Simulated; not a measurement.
# Relaxation around a Cu interstitial in AlN

A Cu interstitial in AlN, a crystal with space group P6₃mc: charge state +1, in a supercell of 73 atoms. The atoms were relaxed with r²SCAN.

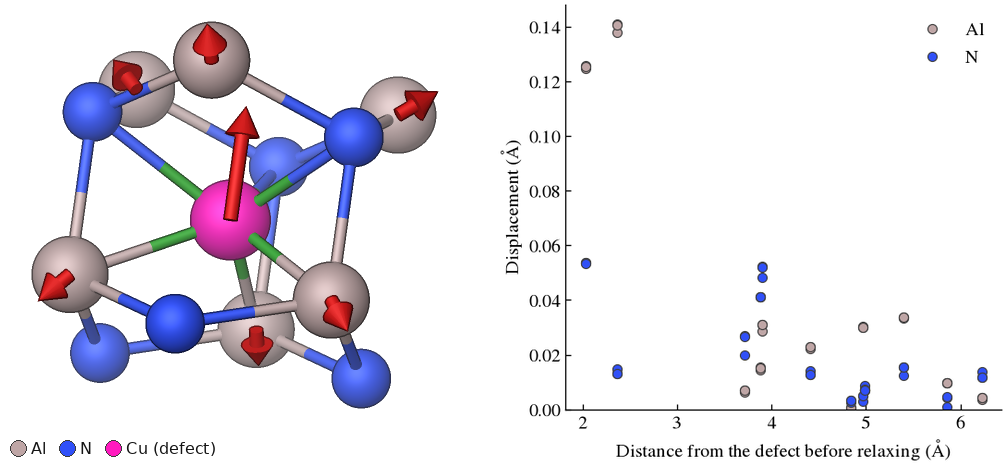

Left: the surroundings of the defect before relaxing, with arrows 4 times as long as the displacements. Right: how far each other atom moves.

The nearest neighbours of the Cu atom are three Al and three N. Some of them move toward it and others away: Al from 2.03 Å to 2.33 Å; N from 2.03 Å to 1.95 Å. Three Al from farther out come as near as that, 2.30 Å away. Cu itself leaves the site's centre by 0.33 Å. The largest displacement of another atom is 0.14 Å; beyond 4.7 Å, half the shortest distance between a defect and its periodic image, no atom moves by more than 0.04 Å.

Cost of the run (relaxation of atoms, r2SCAN, Al36CuN36, 73 atoms, charge +1, k-mesh 1×1×1, cutoff 500 eV): 1.7 min of wall time on 4 threads of Arm Neoverse V1, shared host.
